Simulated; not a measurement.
## Run report: C2H3ClFSi, molecular dynamics (part 1 of 3)

System: C2H3ClFSi, multiplicity 2, SMILES [CH]=C[SiH](F)Cl.
Method: UKS revPBE-d3bj/6-31G*.

The geometry comes from this level: PBE0-D4/def2-TZVP. Figures and captions count atoms from 1; the log counts them from 0 in places.

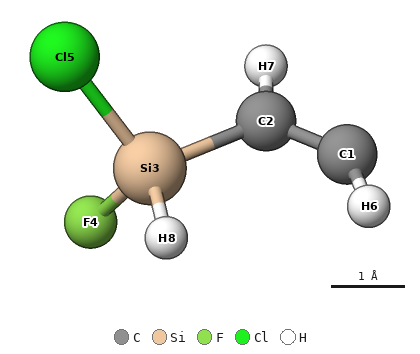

*The input geometry (ball-and-stick view, seen at a tilt; atoms are numbered from 1 in the order of the input).*

Bond lengths as drawn: Cl–Si 2.04 Å, C–C 1.30 Å, C–H 1.08 to 1.09 Å, C–Si 1.85 Å, F–Si 1.59 Å and H–Si 1.47 Å.

## Input
```yaml
crystal:
  periodic: [false, false, false]
  atoms:
    - {symbol: C, position_ang: [-1.101760, -0.701317, -1.266484]}
    - {symbol: C, position_ang: [-0.005242, -0.822380, -0.570043]}
    - {symbol: Si, position_ang: [0.462688, 0.542021, 0.586642]}
    - {symbol: F, position_ang: [1.852344, 1.181748, 0.149429]}
    - {symbol: Cl, position_ang: [0.711032, -0.181824, 2.478852]}
    - {symbol: H, position_ang: [-1.894081, 0.027177, -1.379292]}
    - {symbol: H, position_ang: [0.625362, -1.708386, -0.655721]}
    - {symbol: H, position_ang: [-0.558245, 1.605762, 0.600817]}
basis:
  gaussian: {orbitals: "6-31G*"}
magnetization: {spin_polarized: true, initial_magnetization: 1}
hamiltonian: {xc: {name: revPBE}, dispersion: d3bj}
md: {timestep: 0.5 fs, n_steps: 50, ensemble: nve, temperature: 1000, initial_velocities: maxwell_boltzmann, seed: 360}
```

Command:
```bash
dft run in.yaml --threads 4 --pin off --events-out ev --progress --plain --max-ram 10444MiB
```

## Log
```
Functional definition: revPBE
  name "revPBE"
  cite "Zhang & Yang, Phys. Rev. Lett. 80, 890 (1998) doi:10.1103/PhysRevLett.80.890"
  cite "Perdew, Burke & Ernzerhof, Phys. Rev. Lett. 77, 3865 (1996) doi:10.1103/PhysRevLett.77.3865"
  parameter kappa = 1.245
  parameter beta = 0.06672455060314922
  exchange = pbe_x(kappa = kappa, mu = beta*pi^2/3)
  correlation = pbe_c(beta = beta)
1015 factors; their error is unknown
mean field evaluation 1: about -25228.2944 eV, gradient 3.5e1 eV
mean field evaluation 2: about -25221.3375 eV, gradient 5.3e1 eV
mean field evaluation 4: about -25233.6864 eV, gradient 3.6e0 eV
mean field evaluation 8: about -25233.7501 eV, gradient 1.4e-1 eV
mean field evaluation 16: about -25233.6743 eV, gradient 6.0e-4 eV
mean field -25233.67429395 eV, -927.3204263041 hartree, gradient 3.2e-5 eV, S^2 0.758497; 0 other end points of the search recorded, 0 dependent functions left out
the calculation of the forces begins
reference -25233.67433418 eV, -927.3204277822 hartree; 28, 27 occupied and 61, 62 virtual orbitals, 1015 factors
md step     0: t =     0.00 fs  T =  1000.0 K  F+E_penalty+E_count = -25234.14376721 eV  E_kin = 0.775560 eV  conserved = -25233.36820721 eV  (32 SCF iters)
these checks for a lower state are left out or cut short: starts, cluster_reference, orbital_swaps, neighbouring_geometries, increment
1015 factors; their error is unknown
mean field -25233.66035290 eV, -927.3199139797 hartree, gradient 2.5e-5 eV, S^2 0.758158; 0 other end points of the search recorded, 0 dependent functions left out
the calculation of the forces begins
reference -25233.66039315 eV, -927.3199154588 hartree; 28, 27 occupied and 61, 62 virtual orbitals, 1015 factors
md step     1: t =     0.50 fs  T =   982.8 K  F+E_penalty+E_count = -25234.13005423 eV  E_kin = 0.762196 eV  conserved = -25233.36785838 eV  (35 SCF iters, 3 dispersion substeps)
[... from here on the SCF iterations and repeated set-up lines of each step are left out, up to the last step ...]
md step     2: t =     1.00 fs  T =   932.6 K  F+E_penalty+E_count = -25234.09044247 eV  E_kin = 0.723268 eV  conserved = -25233.36717426 eV  (35 SCF iters, 3 dispersion substeps)
md step     3: t =     1.50 fs  T =   862.0 K  F+E_penalty+E_count = -25234.03495240 eV  E_kin = 0.668515 eV  conserved = -25233.36643708 eV  (35 SCF iters, 3 dispersion substeps)
md step     4: t =     2.00 fs  T =   785.3 K  F+E_penalty+E_count = -25233.97488486 eV  E_kin = 0.609070 eV  conserved = -25233.36581493 eV  (34 SCF iters, 3 dispersion substeps)
md step     5: t =     2.50 fs  T =   715.2 K  F+E_penalty+E_count = -25233.92004611 eV  E_kin = 0.554666 eV  conserved = -25233.36537964 eV  (35 SCF iters, 3 dispersion substeps)
md step     6: t =     3.00 fs  T =   660.5 K  F+E_penalty+E_count = -25233.87743042 eV  E_kin = 0.512278 eV  conserved = -25233.36515211 eV  (35 SCF iters, 3 dispersion substeps)
md step     7: t =     3.50 fs  T =   626.1 K  F+E_penalty+E_count = -25233.85075058 eV  E_kin = 0.485615 eV  conserved = -25233.36513540 eV  (35 SCF iters, 3 dispersion substeps)
md step     8: t =     4.00 fs  T =   612.4 K  F+E_penalty+E_count = -25233.84031928 eV  E_kin = 0.474991 eV  conserved = -25233.36532825 eV  (35 SCF iters, 3 dispersion substeps)
md step     9: t =     4.50 fs  T =   615.5 K  F+E_penalty+E_count = -25233.84306068 eV  E_kin = 0.477336 eV  conserved = -25233.36572428 eV  (35 SCF iters, 3 dispersion substeps)
md step    10: t =     5.00 fs  T =   627.2 K  F+E_penalty+E_count = -25233.85268565 eV  E_kin = 0.486393 eV  conserved = -25233.36629255 eV  (36 SCF iters, 3 dispersion substeps)
md step    11: t =     5.50 fs  T =   636.1 K  F+E_penalty+E_count = -25233.86030573 eV  E_kin = 0.493357 eV  conserved = -25233.36694838 eV  (36 SCF iters, 3 dispersion substeps)
md step    12: t =     6.00 fs  T =   629.7 K  F+E_penalty+E_count = -25233.85592414 eV  E_kin = 0.488405 eV  conserved = -25233.36751955 eV  (36 SCF iters, 3 dispersion substeps)
md step    13: t =     6.50 fs  T =   597.6 K  F+E_penalty+E_count = -25233.83122809 eV  E_kin = 0.463479 eV  conserved = -25233.36774870 eV  (36 SCF iters, 3 dispersion substeps)
md step    14: t =     7.00 fs  T =   536.6 K  F+E_penalty+E_count = -25233.78352630 eV  E_kin = 0.416141 eV  conserved = -25233.36738551 eV  (37 SCF iters, 3 dispersion substeps)
md step    15: t =     7.50 fs  T =   455.0 K  F+E_penalty+E_count = -25233.71928266 eV  E_kin = 0.352879 eV  conserved = -25233.36640334 eV  (36 SCF iters, 3 dispersion substeps)
md step    16: t =     8.00 fs  T =   372.5 K  F+E_penalty+E_count = -25233.65408543 eV  E_kin = 0.288892 eV  conserved = -25233.36519367 eV  (36 SCF iters, 3 dispersion substeps)
md step    17: t =     8.50 fs  T =   312.1 K  F+E_penalty+E_count = -25233.60649156 eV  E_kin = 0.242047 eV  conserved = -25233.36444422 eV  (36 SCF iters, 3 dispersion substeps)
md step    18: t =     9.00 fs  T =   287.9 K  F+E_penalty+E_count = -25233.58787338 eV  E_kin = 0.223259 eV  conserved = -25233.36461447 eV  (35 SCF iters, 3 dispersion substeps)
md step    19: t =     9.50 fs  T =   296.9 K  F+E_penalty+E_count = -25233.59575332 eV  E_kin = 0.230239 eV  conserved = -25233.36551480 eV  (36 SCF iters, 3 dispersion substeps)
md step    20: t =    10.00 fs  T =   322.3 K  F+E_penalty+E_count = -25233.61644171 eV  E_kin = 0.249932 eV  conserved = -25233.36650964 eV  (36 SCF iters, 3 dispersion substeps)
md step    21: t =    10.50 fs  T =   344.5 K  F+E_penalty+E_count = -25233.63424131 eV  E_kin = 0.267165 eV  conserved = -25233.36707647 eV  (35 SCF iters, 3 dispersion substeps)
md step    22: t =    11.00 fs  T =   351.1 K  F+E_penalty+E_count = -25233.63941392 eV  E_kin = 0.272320 eV  conserved = -25233.36709414 eV  (36 SCF iters, 3 dispersion substeps)
md step    23: t =    11.50 fs  T =   340.1 K  F+E_penalty+E_count = -25233.63048583 eV  E_kin = 0.263755 eV  conserved = -25233.36673111 eV  (36 SCF iters, 3 dispersion substeps)
md step    24: t =    12.00 fs  T =   317.0 K  F+E_penalty+E_count = -25233.61209368 eV  E_kin = 0.245868 eV  conserved = -25233.36622528 eV  (36 SCF iters, 3 dispersion substeps)
md step    25: t =    12.50 fs  T =   291.1 K  F+E_penalty+E_count = -25233.59153602 eV  E_kin = 0.225794 eV  conserved = -25233.36574216 eV  (35 SCF iters, 3 dispersion substeps)
md step    26: t =    13.00 fs  T =   271.7 K  F+E_penalty+E_count = -25233.57612105 eV  E_kin = 0.210755 eV  conserved = -25233.36536559 eV  (37 SCF iters, 3 dispersion substeps)
md step    27: t =    13.50 fs  T =   266.4 K  F+E_penalty+E_count = -25233.57172252 eV  E_kin = 0.206600 eV  conserved = -25233.36512292 eV  (36 SCF iters, 3 dispersion substeps)
md step    28: t =    14.00 fs  T =   280.0 K  F+E_penalty+E_count = -25233.58220559 eV  E_kin = 0.217186 eV  conserved = -25233.36501998 eV  (35 SCF iters, 3 dispersion substeps)
md step    29: t =    14.50 fs  T =   314.8 K  F+E_penalty+E_count = -25233.60923840 eV  E_kin = 0.244177 eV  conserved = -25233.36506091 eV  (36 SCF iters, 3 dispersion substeps)
md step    30: t =    15.00 fs  T =   370.0 K  F+E_penalty+E_count = -25233.65218045 eV  E_kin = 0.286925 eV  conserved = -25233.36525508 eV  (36 SCF iters, 3 dispersion substeps)
md step    31: t =    15.50 fs  T =   441.4 K  F+E_penalty+E_count = -25233.70794003 eV  E_kin = 0.342328 eV  conserved = -25233.36561185 eV  (35 SCF iters, 3 dispersion substeps)
md step    32: t =    16.00 fs  T =   521.9 K  F+E_penalty+E_count = -25233.77088294 eV  E_kin = 0.404759 eV  conserved = -25233.36612377 eV  (36 SCF iters, 3 dispersion substeps)
md step    33: t =    16.50 fs  T =   601.3 K  F+E_penalty+E_count = -25233.83305325 eV  E_kin = 0.466315 eV  conserved = -25233.36673814 eV  (36 SCF iters, 3 dispersion substeps)
md step    34: t =    17.00 fs  T =   667.7 K  F+E_penalty+E_count = -25233.88513227 eV  E_kin = 0.517809 eV  conserved = -25233.36732286 eV  (36 SCF iters, 3 dispersion substeps)
md step    35: t =    17.50 fs  T =   710.4 K  F+E_penalty+E_count = -25233.91859409 eV  E_kin = 0.550938 eV  conserved = -25233.36765583 eV  (36 SCF iters, 3 dispersion substeps)
md step    36: t =    18.00 fs  T =   724.1 K  F+E_penalty+E_count = -25233.92910050 eV  E_kin = 0.561609 eV  conserved = -25233.36749167 eV  (35 SCF iters, 3 dispersion substeps)
md step    37: t =    18.50 fs  T =   713.3 K  F+E_penalty+E_count = -25233.91999130 eV  E_kin = 0.553246 eV  conserved = -25233.36674575 eV  (35 SCF iters, 3 dispersion substeps)
md step    38: t =    19.00 fs  T =   692.9 K  F+E_penalty+E_count = -25233.90312049 eV  E_kin = 0.537410 eV  conserved = -25233.36571043 eV  (33 SCF iters, 3 dispersion substeps)
md step    39: t =    19.50 fs  T =   682.3 K  F+E_penalty+E_count = -25233.89420731 eV  E_kin = 0.529203 eV  conserved = -25233.36500420 eV  (35 SCF iters, 3 dispersion substeps)
md step    40: t =    20.00 fs  T =   694.5 K  F+E_penalty+E_count = -25233.90373115 eV  E_kin = 0.538604 eV  conserved = -25233.36512672 eV  (35 SCF iters, 3 dispersion substeps)
md step    41: t =    20.50 fs  T =   727.0 K  F+E_penalty+E_count = -25233.92984215 eV  E_kin = 0.563857 eV  conserved = -25233.36598486 eV  (35 SCF iters, 3 dispersion substeps)
md step    42: t =    21.00 fs  T =   764.3 K  F+E_penalty+E_count = -25233.95972182 eV  E_kin = 0.592740 eV  conserved = -25233.36698221 eV  (35 SCF iters, 3 dispersion substeps)
md step    43: t =    21.50 fs  T =   787.3 K  F+E_penalty+E_count = -25233.97816162 eV  E_kin = 0.610607 eV  conserved = -25233.36755488 eV  (35 SCF iters, 3 dispersion substeps)
md step    44: t =    22.00 fs  T =   784.5 K  F+E_penalty+E_count = -25233.97596398 eV  E_kin = 0.608435 eV  conserved = -25233.36752922 eV  (35 SCF iters, 3 dispersion substeps)
md step    45: t =    22.50 fs  T =   755.4 K  F+E_penalty+E_count = -25233.95289272 eV  E_kin = 0.585829 eV  conserved = -25233.36706372 eV  (35 SCF iters, 3 dispersion substeps)
md step    46: t =    23.00 fs  T =   708.1 K  F+E_penalty+E_count = -25233.91562592 eV  E_kin = 0.549204 eV  conserved = -25233.36642172 eV  (35 SCF iters, 3 dispersion substeps)
md step    47: t =    23.50 fs  T =   655.1 K  F+E_penalty+E_count = -25233.87387799 eV  E_kin = 0.508063 eV  conserved = -25233.36581479 eV  (35 SCF iters, 3 dispersion substeps)
md step    48: t =    24.00 fs  T =   608.2 K  F+E_penalty+E_count = -25233.83709011 eV  E_kin = 0.471729 eV  conserved = -25233.36536157 eV  (35 SCF iters, 3 dispersion substeps)
md step    49: t =    24.50 fs  T =   576.8 K  F+E_penalty+E_count = -25233.81243691 eV  E_kin = 0.447324 eV  conserved = -25233.36511267 eV  (35 SCF iters, 3 dispersion substeps)
these checks for a lower state are left out or cut short: starts, cluster_reference, orbital_swaps, neighbouring_geometries, increment
1015 factors; their error is unknown
mean field -25233.33366677 eV, -927.3079084861 hartree, gradient 1.3e-5 eV, S^2 0.757184; 0 other end points of the search recorded, 0 dependent functions left out
the calculation of the forces begins
reference -25233.33370716 eV, -927.3079099704 hartree; 28, 27 occupied and 61, 62 virtual orbitals, 1015 factors
1015 factors; their error is unknown
mean field evaluation 416: about -25233.3337 eV, gradient 1.9e-5 eV
mean field -25233.33366677 eV, -927.3079084861 hartree, gradient 1.9e-5 eV, S^2 0.757184; 1 other end points of the search recorded, 0 dependent functions left out
the calculation of the forces begins
reference -25233.33370716 eV, -927.3079099704 hartree; 28, 27 occupied and 61, 62 virtual orbitals, 1015 factors
md step    50: t =    25.00 fs  T =   565.8 K  F+E_penalty+E_count = -25233.80389727 eV  E_kin = 0.438813 eV  conserved = -25233.36508420 eV  (33 SCF iters, 3 dispersion substeps)
```

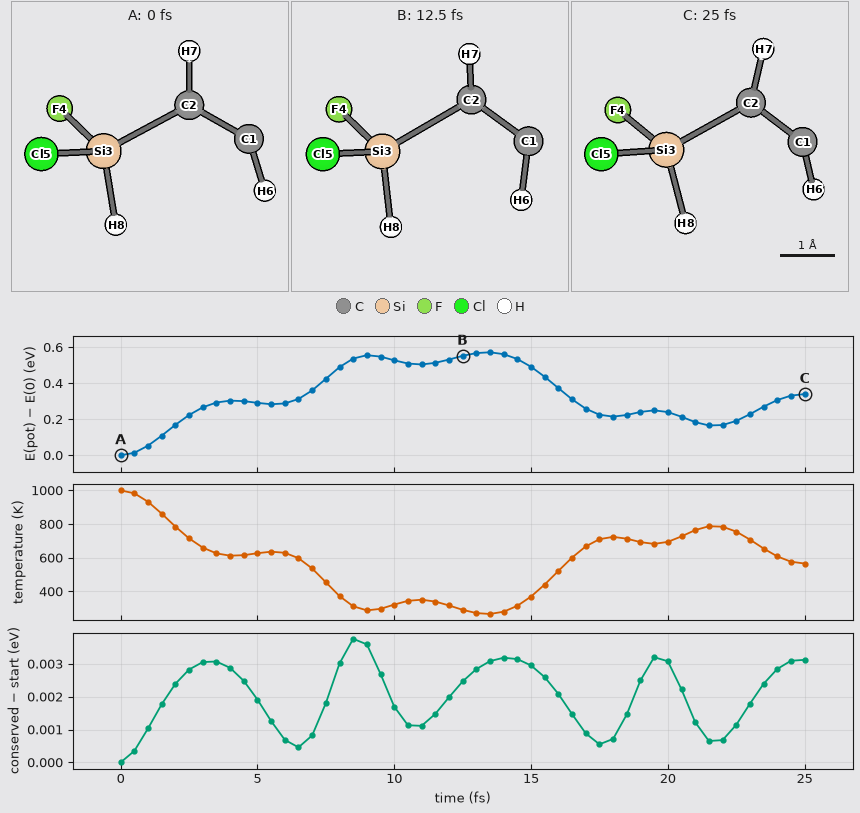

*Frames of the molecular dynamics (ball-and-stick, seen at a tilt) above the curves, on which the letters mark them.*

The trajectory kept here has 51 frames over 25 fs. The temperature starts at 1000 K, ranges from 266 to 1000 K and averages 584 K over the second half. The potential energy ends 0.340 eV above its first value. The conserved quantity stays within 0.0038 eV. After an unweighted best fit of the last frame on the first, the root-mean-square displacement is 0.20 Å, and H6 has moved furthest (0.32 Å).

```
Total energy: -25233.80393765 eV, -927.3251906222 hartree
Atom 0 at    -1.054027    -0.593131    -1.198425 Å, force    -3.390750     2.436401    -2.938781 eV/Å
Atom 1 at    -0.022350    -0.954975    -0.523953 Å, force     1.987380    -0.302139     0.722308 eV/Å
Atom 2 at     0.444571     0.503317     0.546489 Å, force     1.164839    -0.023102     0.187490 eV/Å
Atom 3 at     1.862799     1.260557     0.139282 Å, force    -0.824686    -0.395249     0.033951 eV/Å
Atom 4 at     0.709812    -0.185923     2.487714 Å, force    -0.052983     0.066463     0.184085 eV/Å
Atom 5 at    -1.638003     0.382704    -1.516046 Å, force     0.973924    -1.982346     1.066569 eV/Å
Atom 6 at     0.464819    -1.918175    -0.769403 Å, force     0.074075     0.131612     0.704132 eV/Å
Atom 7 at    -0.668065     1.488070     0.489429 Å, force     0.068201     0.068360     0.040245 eV/Å
Dipole moment:    -0.290151    -0.013651    -0.364338 e Å
```

## Trajectory as extended XYZ (Å, eV, eV/Å), 51 frames, from step=0 to step=50
```
8
Properties=species:S:1:pos:R:3:forces:R:3 step=0 time_fs=0.0 energy=-25234.14377 temperature=1000.0
C    -1.1018   -0.7013   -1.2665   -0.8144  -0.1264  -0.6724
C    -0.0052   -0.8224   -0.5700    0.6314  -0.1836   0.4219
Si    0.4627    0.5420    0.5866   -0.7241  -0.1300  -0.0186
F     1.8523    1.1817    0.1494    1.1545   0.5633  -0.3958
Cl    0.7110   -0.1818    2.4789    0.0253  -0.2703   0.6726
H    -1.8941    0.0272   -1.3793   -0.2644   0.2668  -0.0239
H     0.6254   -1.7084   -0.6557    0.2593  -0.2987   0.0036
H    -0.5582    1.6058    0.6008   -0.2676   0.1790   0.0126
8
Properties=species:S:1:pos:R:3:forces:R:3 step=1 time_fs=0.5 energy=-25234.13005 temperature=982.8
C    -1.0983   -0.7001   -1.2658   -1.7784   0.4593  -0.9270
C    -0.0062   -0.8281   -0.5746    0.9832  -0.0855   0.7968
Si    0.4640    0.5413    0.5899   -0.8753  -0.1462  -0.1994
F     1.8506    1.1821    0.1500    1.2073   0.5878  -0.4143
Cl    0.7105   -0.1805    2.4756    0.0498  -0.3309   0.7965
H    -1.9065    0.0532   -1.3591    0.4009  -0.3172   0.0217
H     0.6221   -1.7180   -0.6320    0.2376  -0.2984  -0.0665
H    -0.5591    1.6076    0.6122   -0.2250   0.1311  -0.0079
8
Properties=species:S:1:pos:R:3:forces:R:3 step=2 time_fs=1.0 energy=-25234.09044 temperature=932.6
C    -1.0951   -0.6989   -1.2653   -2.5839   0.9437  -1.1178
C    -0.0069   -0.8338   -0.5789    1.3271  -0.0335   1.1426
Si    0.4653    0.5406    0.5932   -1.0225  -0.1446  -0.3784
F     1.8490    1.1826    0.1506    1.2511   0.6087  -0.4303
Cl    0.7100   -0.1791    2.4725    0.0748  -0.3923   0.9229
H    -1.9179    0.0784   -1.3388    0.9409  -0.8008   0.0252
H     0.6195   -1.7284   -0.6084    0.1877  -0.2576  -0.1348
H    -0.5605    1.6097    0.6236   -0.1752   0.0763  -0.0293
```

Timing: the run behind this (8 atoms in its input) took 62 s of wall time on 4 threads of Arm Neoverse V2. The host was shared, and the program was a development build.
